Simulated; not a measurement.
## Molecular dynamics of CH3FN2Si (part 1 of 2)

The run: molecular dynamics of CH3FN2Si, SMILES N[SiH]1N=C1F. Method and program: RKS BLYP-d4/6-31G*.

The geometry comes from this level: PBE0-D4/def2-TZVP.

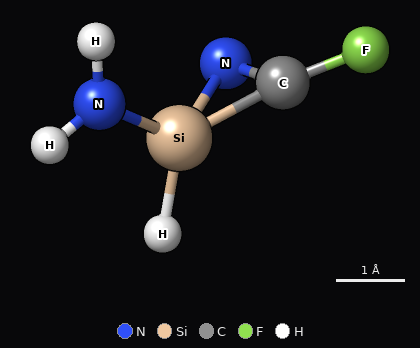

Figure 1. The input geometry (ball-and-stick view, seen at a tilt).

## Input
```yaml
crystal:
  periodic: [false, false, false]
  atoms:
    - {symbol: N, position_ang: [-1.434233, -0.282700, -0.260669]}
    - {symbol: Si, position_ang: [0.221016, -0.480777, -0.032547]}
    - {symbol: N, position_ang: [1.402946, 0.595952, -0.799778]}
    - {symbol: C, position_ang: [1.344939, 0.787208, 0.455890]}
    - {symbol: F, position_ang: [2.013631, 1.697792, 1.142292]}
    - {symbol: H, position_ang: [-1.885973, 0.608081, -0.377537]}
    - {symbol: H, position_ang: [-2.067451, -1.062357, -0.301360]}
    - {symbol: H, position_ang: [0.497125, -1.920299, 0.117909]}
basis:
  gaussian: {orbitals: "6-31G*"}
hamiltonian: {xc: {name: BLYP}, dispersion: d4}
md: {timestep: 0.5 fs, n_steps: 30, ensemble: nve, temperature: 500, initial_velocities: maxwell_boltzmann, seed: 786}
```

Launch command:
```bash
dft run in.yaml --threads 2 --pin off --events-out ev --progress --plain --max-ram 4352MiB
```

## The program's output
```
Functional definition: BLYP
  name "BLYP"
  cite "Becke, Phys. Rev. A 38, 3098 (1988) doi:10.1103/PhysRevA.38.3098"
  cite "Lee, Yang & Parr, Phys. Rev. B 37, 785 (1988) doi:10.1103/PhysRevB.37.785"
  parameter beta = 0.0042
  parameter a = 0.04918
  parameter b = 0.132
  parameter c = 0.2533
  parameter d = 0.349
  exchange = b88_x(beta = beta)
  correlation = lyp_c(a = a, b = b, c = c, d = d)
981 factors; their error is unknown
mean field evaluation 1: about -14642.8915 eV, gradient 8.5e1 eV
mean field evaluation 2: about -14586.4696 eV, gradient 1.6e2 eV
mean field evaluation 4: about -14656.3422 eV, gradient 2.1e1 eV
mean field evaluation 8: about -14657.2251 eV, gradient 1.4e-1 eV
mean field evaluation 16: about -14657.1528 eV, gradient 2.4e-3 eV
mean field -14657.15278827 eV, -538.6404299939 hartree, gradient 4.2e-5 eV, S^2 0.000000; 0 other end points of the search recorded, 0 dependent functions left out
the calculation of the forces begins
reference -14657.15306542 eV, -538.6404401792 hartree; 23, 23 occupied and 62, 62 virtual orbitals, 981 factors
md step     0: t =     0.00 fs  T =   500.0 K  F+E_penalty+E_count = -14657.51097949 eV  E_kin = 0.387780 eV  conserved = -14657.12319950 eV  (29 SCF iters)
these checks for a lower state are left out or cut short: starts, cluster_reference, orbital_swaps, neighbouring_geometries, increment
981 factors; their error is unknown
mean field -14657.11791699 eV, -538.6391484981 hartree, gradient 8.9e-6 eV, S^2 0.000000; 0 other end points of the search recorded, 0 dependent functions left out
the calculation of the forces begins
reference -14657.11819397 eV, -538.6391586767 hartree; 23, 23 occupied and 62, 62 virtual orbitals, 981 factors
md step     1: t =     0.50 fs  T =   456.2 K  F+E_penalty+E_count = -14657.47656471 eV  E_kin = 0.353783 eV  conserved = -14657.12278197 eV  (33 SCF iters, 3 dispersion substeps)
[... from here on the SCF iterations and repeated set-up lines of each step are left out, up to the last step ...]
md step     2: t =     1.00 fs  T =   393.5 K  F+E_penalty+E_count = -14657.42703873 eV  E_kin = 0.305208 eV  conserved = -14657.12183070 eV  (33 SCF iters, 3 dispersion substeps)
md step     3: t =     1.50 fs  T =   330.9 K  F+E_penalty+E_count = -14657.37746685 eV  E_kin = 0.256623 eV  conserved = -14657.12084403 eV  (33 SCF iters, 3 dispersion substeps)
md step     4: t =     2.00 fs  T =   287.1 K  F+E_penalty+E_count = -14657.34307695 eV  E_kin = 0.222642 eV  conserved = -14657.12043530 eV  (33 SCF iters, 3 dispersion substeps)
md step     5: t =     2.50 fs  T =   270.1 K  F+E_penalty+E_count = -14657.33025044 eV  E_kin = 0.209460 eV  conserved = -14657.12079060 eV  (33 SCF iters, 3 dispersion substeps)
md step     6: t =     3.00 fs  T =   273.6 K  F+E_penalty+E_count = -14657.33374305 eV  E_kin = 0.212215 eV  conserved = -14657.12152810 eV  (33 SCF iters, 3 dispersion substeps)
md step     7: t =     3.50 fs  T =   283.7 K  F+E_penalty+E_count = -14657.34215309 eV  E_kin = 0.220040 eV  conserved = -14657.12211312 eV  (33 SCF iters, 3 dispersion substeps)
md step     8: t =     4.00 fs  T =   288.3 K  F+E_penalty+E_count = -14657.34588078 eV  E_kin = 0.223591 eV  conserved = -14657.12229007 eV  (33 SCF iters, 3 dispersion substeps)
md step     9: t =     4.50 fs  T =   282.6 K  F+E_penalty+E_count = -14657.34131807 eV  E_kin = 0.219195 eV  conserved = -14657.12212324 eV  (33 SCF iters, 3 dispersion substeps)
md step    10: t =     5.00 fs  T =   268.8 K  F+E_penalty+E_count = -14657.33029186 eV  E_kin = 0.208493 eV  conserved = -14657.12179919 eV  (33 SCF iters, 3 dispersion substeps)
md step    11: t =     5.50 fs  T =   252.6 K  F+E_penalty+E_count = -14657.31740255 eV  E_kin = 0.195935 eV  conserved = -14657.12146724 eV  (33 SCF iters, 3 dispersion substeps)
md step    12: t =     6.00 fs  T =   240.4 K  F+E_penalty+E_count = -14657.30766544 eV  E_kin = 0.186462 eV  conserved = -14657.12120376 eV  (33 SCF iters, 3 dispersion substeps)
md step    13: t =     6.50 fs  T =   237.4 K  F+E_penalty+E_count = -14657.30516561 eV  E_kin = 0.184121 eV  conserved = -14657.12104499 eV  (33 SCF iters, 3 dispersion substeps)
md step    14: t =     7.00 fs  T =   246.7 K  F+E_penalty+E_count = -14657.31233031 eV  E_kin = 0.191300 eV  conserved = -14657.12103000 eV  (33 SCF iters, 3 dispersion substeps)
md step    15: t =     7.50 fs  T =   268.2 K  F+E_penalty+E_count = -14657.32924921 eV  E_kin = 0.208041 eV  conserved = -14657.12120850 eV  (33 SCF iters, 3 dispersion substeps)
md step    16: t =     8.00 fs  T =   298.3 K  F+E_penalty+E_count = -14657.35295321 eV  E_kin = 0.231350 eV  conserved = -14657.12160332 eV  (33 SCF iters, 3 dispersion substeps)
md step    17: t =     8.50 fs  T =   328.9 K  F+E_penalty+E_count = -14657.37721703 eV  E_kin = 0.255070 eV  conserved = -14657.12214693 eV  (31 SCF iters, 3 dispersion substeps)
md step    18: t =     9.00 fs  T =   349.6 K  F+E_penalty+E_count = -14657.39379450 eV  E_kin = 0.271155 eV  conserved = -14657.12263965 eV  (33 SCF iters, 3 dispersion substeps)
md step    19: t =     9.50 fs  T =   351.8 K  F+E_penalty+E_count = -14657.39560610 eV  E_kin = 0.272815 eV  conserved = -14657.12279091 eV  (33 SCF iters, 3 dispersion substeps)
md step    20: t =    10.00 fs  T =   333.6 K  F+E_penalty+E_count = -14657.38110931 eV  E_kin = 0.258725 eV  conserved = -14657.12238439 eV  (33 SCF iters, 3 dispersion substeps)
md step    21: t =    10.50 fs  T =   304.0 K  F+E_penalty+E_count = -14657.35727061 eV  E_kin = 0.235753 eV  conserved = -14657.12151781 eV  (33 SCF iters, 3 dispersion substeps)
md step    22: t =    11.00 fs  T =   279.8 K  F+E_penalty+E_count = -14657.33770400 eV  E_kin = 0.217016 eV  conserved = -14657.12068836 eV  (33 SCF iters, 3 dispersion substeps)
md step    23: t =    11.50 fs  T =   276.7 K  F+E_penalty+E_count = -14657.33508891 eV  E_kin = 0.214613 eV  conserved = -14657.12047617 eV  (33 SCF iters, 3 dispersion substeps)
md step    24: t =    12.00 fs  T =   298.7 K  F+E_penalty+E_count = -14657.35267231 eV  E_kin = 0.231652 eV  conserved = -14657.12102007 eV  (33 SCF iters, 3 dispersion substeps)
md step    25: t =    12.50 fs  T =   335.6 K  F+E_penalty+E_count = -14657.38221475 eV  E_kin = 0.260315 eV  conserved = -14657.12189935 eV  (33 SCF iters, 3 dispersion substeps)
md step    26: t =    13.00 fs  T =   370.7 K  F+E_penalty+E_count = -14657.41005049 eV  E_kin = 0.287490 eV  conserved = -14657.12256011 eV  (33 SCF iters, 3 dispersion substeps)
md step    27: t =    13.50 fs  T =   390.2 K  F+E_penalty+E_count = -14657.42536365 eV  E_kin = 0.302623 eV  conserved = -14657.12274030 eV  (33 SCF iters, 3 dispersion substeps)
md step    28: t =    14.00 fs  T =   389.4 K  F+E_penalty+E_count = -14657.42449950 eV  E_kin = 0.301995 eV  conserved = -14657.12250493 eV  (33 SCF iters, 3 dispersion substeps)
md step    29: t =    14.50 fs  T =   371.8 K  F+E_penalty+E_count = -14657.41039642 eV  E_kin = 0.288346 eV  conserved = -14657.12205061 eV  (33 SCF iters, 3 dispersion substeps)
these checks for a lower state are left out or cut short: starts, cluster_reference, orbital_swaps, neighbouring_geometries, increment
981 factors; their error is unknown
mean field -14657.03743557 eV, -538.6361908604 hartree, gradient 1.3e-5 eV, S^2 0.000000; 0 other end points of the search recorded, 0 dependent functions left out
the calculation of the forces begins
reference -14657.03771138 eV, -538.6362009962 hartree; 23, 23 occupied and 62, 62 virtual orbitals, 981 factors
981 factors; their error is unknown
mean field evaluation 256: about -14651.5006 eV, gradient 4.7e1 eV
mean field -14657.03743557 eV, -538.6361908604 hartree, gradient 2.9e-5 eV, S^2 0.000000; 1 other end points of the search recorded, 0 dependent functions left out
the calculation of the forces begins
reference -14657.03771138 eV, -538.6362009961 hartree; 23, 23 occupied and 62, 62 virtual orbitals, 981 factors
md step    30: t =    15.00 fs  T =   345.8 K  F+E_penalty+E_count = -14657.38974599 eV  E_kin = 0.268193 eV  conserved = -14657.12155264 eV  (31 SCF iters, 3 dispersion substeps)
```

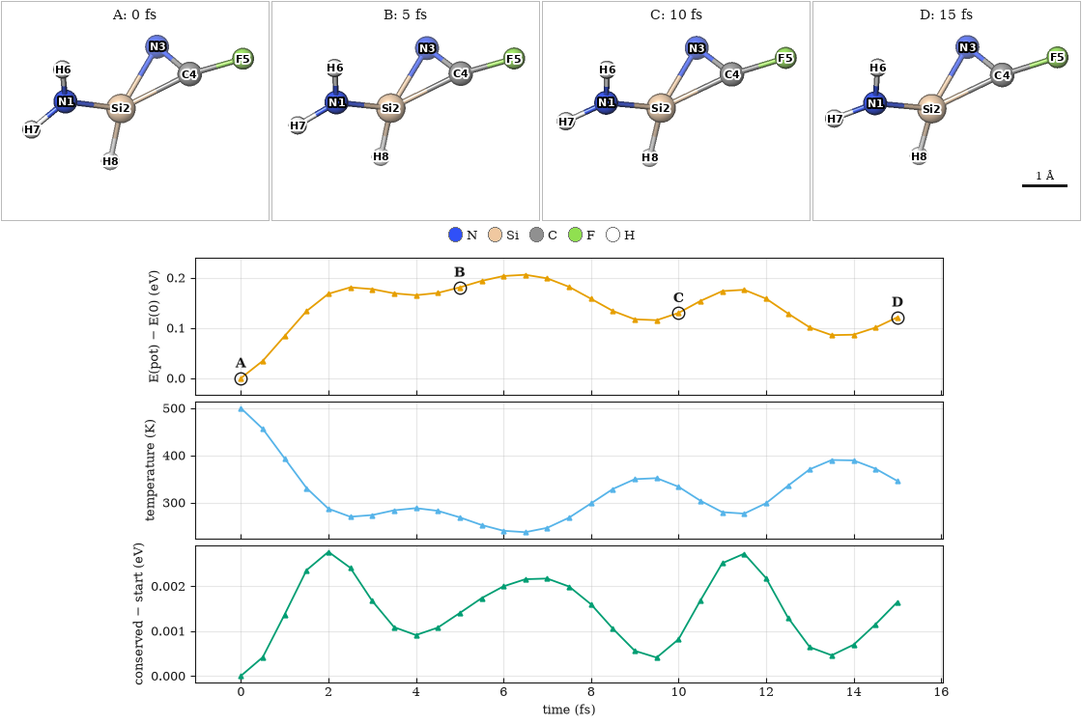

Figure 2. Frames of the molecular dynamics (ball-and-stick, seen at a tilt) above the curves, on which the letters mark them. The trajectory kept here has 31 frames over 15 fs. The temperature starts at 500 K, ranges from 237 to 500 K and averages 331 K over the second half. The potential energy ends 0.121 eV above its first value. The conserved quantity stays within 0.0028 eV. After an unweighted best fit of the last frame on the first, the root-mean-square displacement is 0.12 Å, and H7 has moved furthest (0.23 Å).

```
Total energy: -14657.39002180 eV, -538.6491481652 hartree
Atom 0 at    -1.486446    -0.316131    -0.239281 Å, force    -0.220202     1.937974     0.135735 eV/Å
Atom 1 at     0.204946    -0.485781    -0.036958 Å, force    -0.092895    -0.616393    -0.195994 eV/Å
Atom 2 at     1.412979     0.559762    -0.839796 Å, force     0.330360     0.979036     2.265819 eV/Å
Atom 3 at     1.362794     0.777839     0.479921 Å, force     0.533524     0.520404    -1.970746 eV/Å
Atom 4 at     2.051818     1.756859     1.174288 Å, force    -0.549412    -0.862668    -0.483924 eV/Å
Atom 5 at    -1.846298     0.688999    -0.322139 Å, force     0.218624    -1.858920     0.003247 eV/Å
Atom 6 at    -2.057436    -1.039643    -0.675729 Å, force    -0.120387     0.182912     0.000912 eV/Å
Atom 7 at     0.548813    -1.918714    -0.070754 Å, force    -0.099612    -0.282345     0.244951 eV/Å
Dipole moment:    -0.717041    -0.302931    -0.001101 e Å
```

## Trajectory as extended XYZ (Å, eV, eV/Å), 31 frames, from step=0 to step=30
```
8
Properties=species:S:1:pos:R:3:forces:R:3 step=0 time_fs=0.0 energy=-14657.51098 temperature=500.0
N    -1.4342   -0.2827   -0.2607   -0.2780  -0.0111  -0.0449
Si    0.2210   -0.4808   -0.0325    0.0060  -0.7327   0.3121
N     1.4029    0.5960   -0.7998    0.5277   0.1784  -1.7474
C     1.3449    0.7872    0.4559   -0.2463  -0.1845   0.8000
F     2.0136    1.6978    1.1423    0.6460   0.9083   0.7682
H    -1.8860    0.6081   -0.3775   -0.2759   0.5177  -0.0548
H    -2.0675   -1.0624   -0.3014   -0.3972  -0.4447  -0.0430
H     0.4971   -1.9203    0.1179    0.0178  -0.2314   0.0098
8
Properties=species:S:1:pos:R:3:forces:R:3 step=1 time_fs=0.5 energy=-14657.47657 temperature=456.2
N    -1.4314   -0.2834   -0.2593   -0.3140  -0.9694   0.0060
Si    0.2190   -0.4798   -0.0335    0.1437  -0.5898   0.3900
N     1.4009    0.5929   -0.7963    0.6281   0.2294  -2.1056
C     1.3476    0.7881    0.4538   -0.3733  -0.2328   1.1048
F     2.0139    1.6986    1.1426    0.6713   0.9251   0.7462
H    -1.8736    0.5925   -0.3748   -0.6625   1.3200  -0.1526
H    -2.0752   -1.0626   -0.3152   -0.1467  -0.2274  -0.0248
H     0.5013   -1.9068    0.1073    0.0534  -0.4551   0.0361
8
Properties=species:S:1:pos:R:3:forces:R:3 step=2 time_fs=1.0 energy=-14657.42704 temperature=393.5
N    -1.4285   -0.2842   -0.2580   -0.4107  -1.8453   0.0353
Si    0.2169   -0.4788   -0.0345    0.2849  -0.4539   0.4660
N     1.3989    0.5899   -0.7932    0.7223   0.2801  -2.4317
C     1.3501    0.7889    0.4519   -0.4904  -0.2759   1.3841
F     2.0143    1.6995    1.1431    0.6920   0.9364   0.7211
H    -1.8628    0.5800   -0.3724   -0.9996   2.0248  -0.2376
H    -2.0833   -1.0634   -0.3291    0.1130   0.0025   0.0032
H     0.5055   -1.8945    0.0969    0.0886  -0.6687   0.0596
8
Properties=species:S:1:pos:R:3:forces:R:3 step=3 time_fs=1.5 energy=-14657.37747 temperature=330.9
N    -1.4258   -0.2853   -0.2566   -0.6144  -2.4562   0.0269
Si    0.2149   -0.4778   -0.0354    0.4322  -0.3372   0.5398
N     1.3971    0.5869   -0.7904    0.8091   0.3313  -2.7149
C     1.3526    0.7897    0.4504   -0.5967  -0.3148   1.6278
F     2.0147    1.7005    1.1436    0.7081   0.9418   0.6932
H    -1.8544    0.5724   -0.3705   -1.2115   2.4799  -0.2899
H    -2.0911   -1.0641   -0.3430    0.3532   0.2135   0.0377
H     0.5100   -1.8837    0.0865    0.1201  -0.8583   0.0794
8
Properties=species:S:1:pos:R:3:forces:R:3 step=4 time_fs=2.0 energy=-14657.34308 temperature=287.1
N    -1.4231   -0.2869   -0.2553   -0.9588  -2.6649  -0.0295
Si    0.2129   -0.4769   -0.0362    0.5879  -0.2520   0.6108
N     1.3954    0.5840   -0.7882    0.8876   0.3841  -2.9455
C     1.3550    0.7904    0.4491   -0.6913  -0.3510   1.8265
F     2.0153    1.7017    1.1442    0.7194   0.9415   0.6627
H    -1.8489    0.5707   -0.3694   -1.2417   2.5692  -0.2941
H    -2.0981   -1.0644   -0.3567    0.5524   0.3829   0.0743
H     0.5148   -1.8750    0.0764    0.1446  -1.0099   0.0948
8
Properties=species:S:1:pos:R:3:forces:R:3 step=5 time_fs=2.5 energy=-14657.33025 temperature=270.1
N    -1.4206   -0.2889   -0.2539   -1.4355  -2.4367  -0.1318
Si    0.2110   -0.4760   -0.0370    0.7530  -0.2090   0.6783
N     1.3939    0.5812   -0.7865    0.9570   0.4392  -3.1149
C     1.3572    0.7910    0.4482   -0.7738  -0.3854   1.9722
F     2.0159    1.7029    1.1449    0.7257   0.9353   0.6301
H    -1.8464    0.5752   -0.3690   -1.0819   2.2705  -0.2475
H    -2.1038   -1.0637   -0.3704    0.6969   0.4971   0.1083
H     0.5199   -1.8687    0.0664    0.1585  -1.1111   0.1053
8
Properties=species:S:1:pos:R:3:forces:R:3 step=6 time_fs=3.0 energy=-14657.33374 temperature=273.6
N    -1.4184   -0.2914   -0.2526   -1.9877  -1.8501  -0.2636
Si    0.2092   -0.4752   -0.0378    0.9265  -0.2155   0.7409
N     1.3925    0.5785   -0.7853    1.0170   0.4974  -3.2169
C     1.3592    0.7915    0.4477   -0.8438  -0.4188   2.0590
F     2.0167    1.7043    1.1457    0.7269   0.9229   0.5955
H    -1.8465    0.5851   -0.3691   -0.7771   1.6676  -0.1616
H    -2.1078   -1.0619   -0.3837    0.7790   0.5499   0.1353
H     0.5254   -1.8650    0.0568    0.1591  -1.1533   0.1114
8
Properties=species:S:1:pos:R:3:forces:R:3 step=7 time_fs=3.5 energy=-14657.34215 temperature=283.7
N    -1.4165   -0.2941   -0.2513   -2.5325  -1.0491  -0.4004
Si    0.2074   -0.4743   -0.0384    1.1050  -0.2740   0.7969
N     1.3913    0.5758   -0.7846    1.0670   0.5590  -3.2479
C     1.3611    0.7920    0.4476   -0.9008  -0.4516   2.0833
F     2.0175    1.7058    1.1465    0.7228   0.9039   0.5591
H    -1.8484    0.5990   -0.3697   -0.4018   0.9055  -0.0562
H    -2.1099   -1.0587   -0.3967    0.7956   0.5395   0.1514
H     0.5313   -1.8641    0.0474    0.1447  -1.1331   0.1138
8
Properties=species:S:1:pos:R:3:forces:R:3 step=8 time_fs=4.0 energy=-14657.34588 temperature=288.3
N    -1.4150   -0.2971   -0.2501   -2.9927  -0.1784  -0.5193
Si    0.2057   -0.4735   -0.0391    1.2834  -0.3820   0.8442
N     1.3903    0.5732   -0.7845    1.1070   0.6238  -3.2070
C     1.3628    0.7924    0.4480   -0.9447  -0.4836   2.0446
F     2.0184    1.7075    1.1474    0.7129   0.8781   0.5210
H    -1.8513    0.6150   -0.3703   -0.0277   0.1275   0.0492
H    -2.1101   -1.0542   -0.4094    0.7468   0.4676   0.1535
H     0.5375   -1.8659    0.0382    0.1150  -1.0530   0.1137
```

The run behind this (8 atoms in its input) took 21 s of wall time on 2 threads of Intel Xeon 6975P-C. The host was shared with other jobs. The program was a development build.
